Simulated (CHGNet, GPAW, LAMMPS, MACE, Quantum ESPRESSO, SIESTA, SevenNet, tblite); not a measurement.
## Quantum ESPRESSO on amorphous Zn25Hg15S40 (80 atoms): settings compared

How far do other settings of Quantum ESPRESSO move the forces in amorphous Zn25Hg15S40 (80 atoms)? One run of the same program serves as the yardstick.

Main program and level: Quantum ESPRESSO 7.5; the method is named at each step.

## Step 1: Set-up

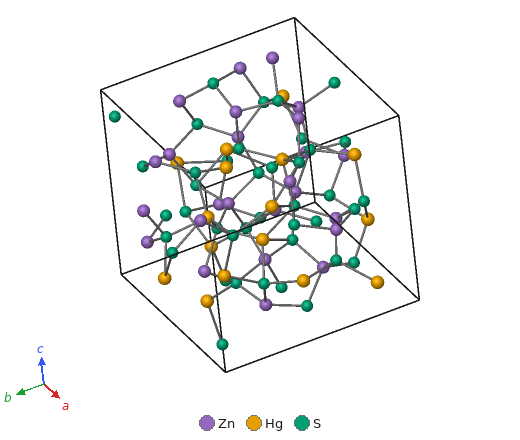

The starting structure, seen from a free direction (zinc purple, mercury orange, sulfur teal). Bonds to atoms that aren't drawn are left out. Some periodic images of atoms are drawn too.

The cell holds 80 atoms: 25 Zn, 15 Hg and 40 S. Cell: a = 12.129 Å, b = 12.129 Å, c = 12.129 Å, α = 90.0°, β = 90.0°, γ = 90.0°. 80 atoms (25 Zn, 15 Hg, 40 S) placed at random at 5.51 g/cm³, melted at 2500 K for 10 ps at fixed volume with the Stillinger-Weber II-VI potential (Zhou et al., Phys. Rev. B 88, 085309 (2013)). Quenched from 2500 K to 300 K at 3 K/ps and fixed volume, held 5 ps, then minimised at fixed cell.

The yardstick, on the same geometry:

```
method                 : Kohn-Sham DFT, PBE, SSSP efficiency 1.3.0 pseudopotentials, plane waves (Quantum ESPRESSO 7.5); sssp-pbe-1.3.0-efficiency, cutoffs 55/440 Ry, Γ point
r.m.s. force component : 0.3827 eV/Å
longest force          : 1.455 eV/Å
pressure               : -0.7577 GPa
time                   : 14 min on 4 MPI ranks of Arm Neoverse V2, shared host
CPU time               : 56 min
```

## Step 2: PBE+D3(BJ), sssp-1.3.0-efficiency, 55/440 Ry

Method: Kohn-Sham DFT, PBE+D3(BJ), SSSP efficiency 1.3.0 pseudopotentials, plane waves.

pw.in

```
&control
  calculation = 'scf'
  pseudo_dir = './pseudo'
  outdir = './tmp'
  disk_io = 'none'
  tprnfor = .true.
  tstress = .true.
/
&system
  ibrav = 0
  nat = 80
  ntyp = 3
  ecutwfc = 55
  ecutrho = 440
  nosym = .true.
  occupations = 'smearing'
  smearing = 'fd'
  degauss = 0.003675
  vdw_corr = 'dft-d3'
  dftd3_version = 4
  dftd3_threebody = .false.
/
&electrons
  conv_thr = 4.0e-07
  electron_maxstep = 100
  mixing_beta = 0.4
  mixing_mode = 'plain'
  diagonalization = 'david'
/
ATOMIC_SPECIES
Zn 65.380 Zn.upf
Hg 200.592 Hg.upf
S 32.060 S.upf
CELL_PARAMETERS angstrom
12.12880 0.00000 0.00000
0.00000 12.12880 0.00000
0.00000 0.00000 12.12880
ATOMIC_POSITIONS crystal
Zn 0.50714 0.82008 0.21521
Zn 0.77795 0.18867 0.74032
Zn 0.20734 0.39273 0.98979
Zn 0.08029 0.16787 0.88995
Zn 0.36219 0.86284 0.78929
Zn 0.37641 0.51982 0.75668
Zn 0.60221 0.37127 0.51952
Zn 0.36149 0.19510 0.78150
Zn 0.86807 0.60439 0.65564
Zn 0.89244 0.43056 0.91276
Zn 0.33239 0.06324 0.05304
Zn 0.78781 0.64391 0.35979
Zn 0.30510 0.99391 0.33457
Zn 0.09244 0.80997 0.58537
Zn 0.10530 0.39126 0.69847
Zn 0.10826 0.66502 0.86567
Zn 0.55892 0.16432 0.27374
Zn 0.07241 0.14562 0.20730
Zn 0.01561 0.86083 0.29885
Zn 0.79431 0.36282 0.21119
Zn 0.56278 0.69045 0.56176
Zn 0.02882 0.59022 0.14634
Zn 0.12044 0.09064 0.55465
Zn 0.89887 0.89084 0.81551
Zn 0.72987 0.63801 0.08180
Hg 0.62596 0.95040 0.91681
Hg 0.20518 0.88158 0.04197
Hg 0.04546 0.44174 0.38548
Hg 0.77768 0.94862 0.24832
Hg 0.57645 0.67495 0.85638
Hg 0.26847 0.34019 0.25220
Hg 0.80222 0.10611 0.03286
Hg 0.32084 0.28752 0.51447
Hg 0.87852 0.15428 0.43389
Hg 0.52230 0.52193 0.27908
Hg 0.26882 0.66347 0.32097
Hg 0.36657 0.66000 0.05438
Hg 0.79684 0.90662 0.53876
Hg 0.55494 0.03441 0.56616
Hg 0.54670 0.35358 0.00261
S 0.49242 0.22297 0.63223
S 0.54094 0.82958 0.70384
S 0.36528 0.36656 0.87924
S 0.15007 0.64565 0.49326
S 0.21820 0.52598 0.14196
S 0.96041 0.44869 0.58079
S 0.20335 0.85021 0.25262
S 0.99396 0.94616 0.47422
S 0.75434 0.70461 0.53546
S 0.78135 0.77386 0.94038
S 0.74449 0.99098 0.73127
S 0.18589 0.20188 0.05549
S 0.30697 0.68181 0.85317
S 0.54903 0.51659 0.65249
S 0.95148 0.28111 0.28722
S 0.38559 0.92372 0.49448
[... 20 atom lines left out ...]
S 0.63911 0.32524 0.81101
S 0.25982 0.46703 0.61154
S 0.06989 0.97669 0.88330
S 0.86446 0.49660 0.09112
K_POINTS gamma
```

On the command line:

```bash
OMP_NUM_THREADS=1 mpirun -np 4 pw.x -in pw.in > output.txt
```

The log of the run:

```text
Program PWSCF
     gamma-point specific algorithms are used
     one sub-group per band group will be used
     scalapack distributed-memory algorithm (size of sub-group:  2*  2 procs)
     Parallelization info
     sticks:   dense  smooth     PW     G-vecs:    dense   smooth      PW
     Min        4597    2298    575               469213   165902   20736
     Max        4600    2299    578               469224   165907   20742
     Sum       18393    9193   2305              1876865   663621   82951
     bravais-lattice index     =            0
     lattice parameter (alat)  =      22.9201  a.u.
     unit-cell volume          =   12040.6548 (a.u.)^3
     number of atoms/cell      =           80
     number of atomic types    =            3
     number of electrons       =      1040.00
     number of Kohn-Sham states=          624
     kinetic-energy cutoff     =      55.0000  Ry
     charge density cutoff     =     440.0000  Ry
     scf convergence threshold =      4.0E-07
     mixing beta               =       0.4000
     number of iterations used =            8  plain     mixing
     Exchange-correlation=  SLA  PW   PBX  PBC
                           (   1   4   3   4   0   0   0)
     crystal axes: (cart. coord. in units of alat)
               a(1) = (   1.000000   0.000000   0.000000 )
               a(2) = (   0.000000   1.000000   0.000000 )
               a(3) = (   0.000000   0.000000   1.000000 )
     reciprocal axes: (cart. coord. in units 2 pi/alat)
               b(1) = (  1.000000  0.000000  0.000000 )
               b(2) = (  0.000000  1.000000  0.000000 )
               b(3) = (  0.000000  0.000000  1.000000 )
     PseudoPot. # 1 for Zn:
     Pseudo is Ultrasoft, Zval = 20.0
     PseudoPot. # 2 for Hg:
     Pseudo is Norm-conserving, Zval = 20.0
     PseudoPot. # 3 for S :
     Pseudo is Ultrasoft + core correction, Zval =  6.0
     atomic species   valence    mass     pseudopotential
     Zn               20.00    65.38000     Zn( 1.00)
     Hg               20.00   200.59200     Hg( 1.00)
     S                 6.00    32.06000     S ( 1.00)
     No symmetry found
   Cartesian axes
     --------------------------------------------
     DFT-D3 Dispersion Correction (no 3-body):
     --------------------------------------------
       Reference C6 values for interpolation:
         atom   Coordination number   C6
         S          0.000           268.01
         S          0.995           261.99
         S          1.990           251.62
         Zn         0.000           681.04
         Zn         1.942           306.91
         Hg         0.000           724.15
         Hg         1.990           597.72
       Values used:
         atom   Coordination number  R0_AB[au]  C6      C8
         Zn         3.751            3.053    306.91  23930.67
         Zn         4.034            3.053    306.91  23930.67
         Zn         4.475            3.053    306.91  23930.67
         Zn         4.225            3.053    306.91  23930.67
         Zn         4.315            3.053    306.91  23930.67
         Zn         4.410            3.053    306.91  23930.67
[...]
S          3.346            3.128    251.62  12327.25
         S          3.136            3.128    251.62  12327.26
         S          4.017            3.128    251.62  12327.25
         Molecular C6 ( Ry / a.u.^6 ) =   2064131.07
     number of k points=     1  Fermi-Dirac smearing, width (Ry)=  0.0037
                       cart. coord. in units 2pi/alat
        k(    1) = (   0.0000000   0.0000000   0.0000000), wk =   2.0000000
     Dense  grid:   938433 G-vectors     FFT dimensions: ( 160, 160, 160)
     Smooth grid:   331811 G-vectors     FFT dimensions: ( 120, 120, 120)
     Initial potential from superposition of free atoms
     starting charge    1039.9939, renormalised to    1040.0000
     Starting wfcs are  635 randomized atomic wfcs
     Self-consistent Calculation
     iteration #  1     ecut=    55.00 Ry     beta= 0.40
     Threshold (ethr) on eigenvalues was too large:
     Diagonalizing with lowered threshold
     total energy              =  -17155.45061880 Ry
     estimated scf accuracy    <       7.87718844 Ry
     iteration #  2     ecut=    55.00 Ry     beta= 0.40
     total energy              =  -17153.61693607 Ry
     estimated scf accuracy    <      36.99745356 Ry
     iteration #  3     ecut=    55.00 Ry     beta= 0.40
     total energy              =  -17157.65416435 Ry
     estimated scf accuracy    <       5.47241473 Ry
     iteration #  4     ecut=    55.00 Ry     beta= 0.40
     total energy              =  -17157.93340004 Ry
     estimated scf accuracy    <       2.38628339 Ry
     iteration #  5     ecut=    55.00 Ry     beta= 0.40
     total energy              =  -17158.10647747 Ry
     estimated scf accuracy    <       0.69791744 Ry
     iteration #  6     ecut=    55.00 Ry     beta= 0.40
     total energy              =  -17158.10890902 Ry
     estimated scf accuracy    <       0.36501289 Ry
[...]
total energy              =  -17158.14554190 Ry
[...]
iteration # 20     ecut=    55.00 Ry     beta= 0.40
     total energy              =  -17158.14554230 Ry
     estimated scf accuracy    <       0.00000084 Ry
     iteration # 21     ecut=    55.00 Ry     beta= 0.40
     total energy              =  -17158.14554248 Ry
     estimated scf accuracy    <       0.00000077 Ry
     iteration # 22     ecut=    55.00 Ry     beta= 0.40
     End of self-consistent calculation
          k = 0.0000 0.0000 0.0000 ( 41476 PWs)   bands (ev):
  -118.5651-118.5449-118.5055-118.3083-118.3068-118.2892-118.2679-118.0919
  -118.0797-118.0268-117.9951-117.9927-117.9710-117.9444-117.9437-117.9068
  -117.8884-117.8746-117.8332-117.8166-117.7668-117.7444-117.7406-117.7327
  -117.6679-107.6285-107.5483-107.4616-107.3272-107.3026-107.2175-107.1774
  -107.1332-107.1328-107.1228-107.0860-107.0859-107.0643-106.9932-106.9063
   -72.7843 -72.7644 -72.7353 -72.7172 -72.6922 -72.6906 -72.6837 -72.6700
   -72.6429 -72.5001 -72.4935 -72.4846 -72.4760 -72.4725 -72.4664 -72.4560
   -72.4556 -72.4546 -72.4385 -72.4362 -72.4189 -72.2759 -72.2754 -72.2653
   -72.2494 -72.2447 -72.2319 -72.2233 -72.1884 -72.1813 -72.1771 -72.1726
   -72.1592 -72.1590 -72.1522 -72.1516 -72.1470 -72.1415 -72.1413 -72.1310
   -72.1251 -72.1055 -72.1032 -72.0992 -72.0977 -72.0868 -72.0768 -72.0734
[...]
13.3920  13.3980  13.4450  13.4855  13.5666  13.5919  13.6080  13.6644
    13.7183  13.7917  13.8320  13.8442  13.8943  13.9174  13.9271  14.0140
    14.0409  14.0533  14.0684  14.1254  14.1761  14.2063  14.2649  14.2848
     the Fermi energy is     7.7302 ev
!    total energy              =  -17158.14554231 Ry
     estimated scf accuracy    <       0.00000032 Ry
     smearing contrib. (-TS)   =      -0.02154083 Ry
     internal energy E=F+TS    =  -17158.12400147 Ry
     The total energy is F=E-TS. E is the sum of the following terms:
     one-electron contribution =  -14869.40576442 Ry
     hartree contribution      =    7639.39137269 Ry
     xc contribution           =   -1803.28149512 Ry
     ewald contribution        =   -8123.03975037 Ry
     DFT-D3 Dispersion         =      -1.78836425 Ry
     convergence has been achieved in  22 iterations
     Forces acting on atoms (cartesian axes, Ry/au):
     atom    1 type  1   force =     0.00364457   -0.00693066    0.02310781
     atom    2 type  1   force =    -0.01734316    0.01873263   -0.00279919
     atom    3 type  1   force =     0.00589415    0.00246668   -0.01093804
     atom    4 type  1   force =    -0.01126291   -0.02094241   -0.00847663
     atom    5 type  1   force =     0.00546406   -0.00202585   -0.02432243
     atom    6 type  1   force =     0.01242486   -0.00903013   -0.02235690
[...]
atom   78 type  3   force =    -0.00324182    0.00405227   -0.01731469
     atom   79 type  3   force =    -0.00434719   -0.01088198   -0.01878754
     atom   80 type  3   force =    -0.00699515   -0.00237981    0.00944320
     Total force =     0.230425     Total SCF correction =     0.003514
     Computing stress (Cartesian axis) and pressure
          total   stress  (Ry/bohr**3)                   (kbar)     P=      -30.96
  -0.00018521   0.00007187  -0.00001191          -27.24       10.57       -1.75
   0.00007187  -0.00026130  -0.00002601           10.57      -38.44       -3.83
  -0.00001191  -0.00002601  -0.00018491           -1.75       -3.83      -27.20
     Message from routine punch:
     Nothing written, as per user request (disk_io='none')
```

Run time: 14 min. Hardware: 4 MPI ranks of Arm Neoverse V2, shared host; peak memory 6.8 GiB; 56 min of CPU time.

Banners, paths, timers and routine set-up lines are dropped from the logs unmarked, and long logs keep their key lines alone; longer cuts are marked.

Against the reference:

| Quantity | Value |
| --- | --- |
| r.m.s. force component | 0.3824 eV/Å |
| r.m.s. difference of force components | 7.958 meV/Å |
| longest difference of force vectors | 25.37 meV/Å |
| force difference over r.m.s. force | 2.079 % |
| slope of forces against the reference's | 0.9991 |
| correlation of force components | 0.9998 |
| pressure | -3.096 GPa |
| pressure difference | -2.338 GPa |

Length of the force difference by element (eV/Å):

| element | atoms | mean | most |
| --- | --- | --- | --- |
| Hg | 15 | 0.012 | 0.020 |
| S | 40 | 0.015 | 0.025 |
| Zn | 25 | 0.010 | 0.017 |

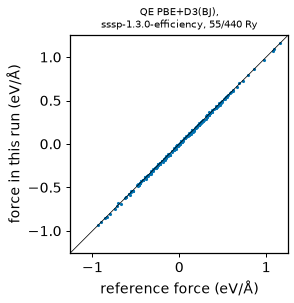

Force components against those of the reference; the line marks equality.

A closer look about S51, which bears the longest force: 10 atoms, nearest first, numbered in the order of the input, with positions taken from that point.

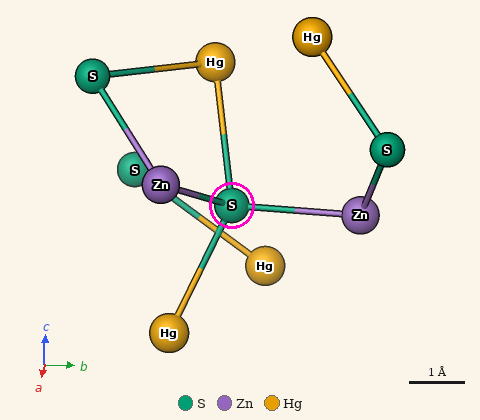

The atoms of the table, within 4.0 Å (arrows a, b, c point along x, y, z); some may hide others; the central atom is ringed.

| atom | x | y | z | distance (Å) | Fx | Fy | Fz (eV/Å) |
| --- | --- | --- | --- | --- | --- | --- | --- |
| S51 | 0.00 | 0.00 | 0.00 | 0.00 | 1.16 | 0.86 | -0.20 |
| Zn2 | 0.41 | 2.40 | 0.11 | 2.43 | -0.45 | 0.48 | -0.07 |
| Zn24 | 1.87 | -1.21 | 1.02 | 2.45 | 0.20 | -0.17 | 0.28 |
| Hg38 | 0.63 | -1.02 | -2.33 | 2.63 | -0.11 | -0.12 | 0.55 |
| Hg26 | -1.44 | -0.49 | 2.25 | 2.72 | 0.42 | -0.04 | 0.43 |
| Hg39 | -2.30 | 0.53 | -2.00 | 3.09 | -0.85 | -0.15 | 0.03 |
| S42 | -2.47 | -1.96 | -0.33 | 3.17 | -0.93 | -0.80 | 0.35 |
| S50 | 0.45 | -2.63 | 2.54 | 3.68 | -0.68 | 0.31 | 0.08 |
| Hg32 | 0.70 | 1.40 | 3.66 | 3.98 | -0.01 | -0.41 | -0.03 |
| S57 | 1.86 | 2.93 | 1.97 | 3.99 | 0.39 | 0.15 | -0.21 |

Forces lie 2.1 % from the reference's, at 1.0 times its CPU time.

## Step 3: Outcome

| Quantity | Value |
| --- | --- |
| force difference from the reference | QE PBE+D3(BJ), sssp-1.3.0-efficiency, 55/440 Ry, 2.1 % |
| its CPU time | 56 min |

In words: In the reference's own program, potentials and cutoffs, a change of model alone moves forces by 2.1 % (QE PBE+D3(BJ), sssp-1.3.0-efficiency, 55/440 Ry). The reference's pressure holds the uncorrected Pulay stress of its 55 Ry basis, so small pressure differences, and their order, may be the reference's own error. The quench rate of 3 K/ps is many orders above laboratory rates, so the cell is likely richer in defects and strain than a real sample. The network of bonds at the start is that of the classical potential that made the cell, and needn't be the one that DFT or experiment would give. The electronic-structure runs sample only Γ, in a cell whose shortest periodic width is 12 Å, which is coarse for a cell with partly filled levels. Spin–orbit coupling is left out, which matters for the levels of the heavy elements.

[Also dropped from logs without a mark: logging warnings of Python, and SIESTA's first energy breakdown and zero terms.]

[Logs are printed without paths, hosts, clocks, repeated set-up lines and the standing remarks that a program may print on its own settings, such as how far it seeks lower states.]

[Hosts, paths, dates, database ids (printed as entryN), source tags and the programs' standing remarks are cut or masked in the printed files.]
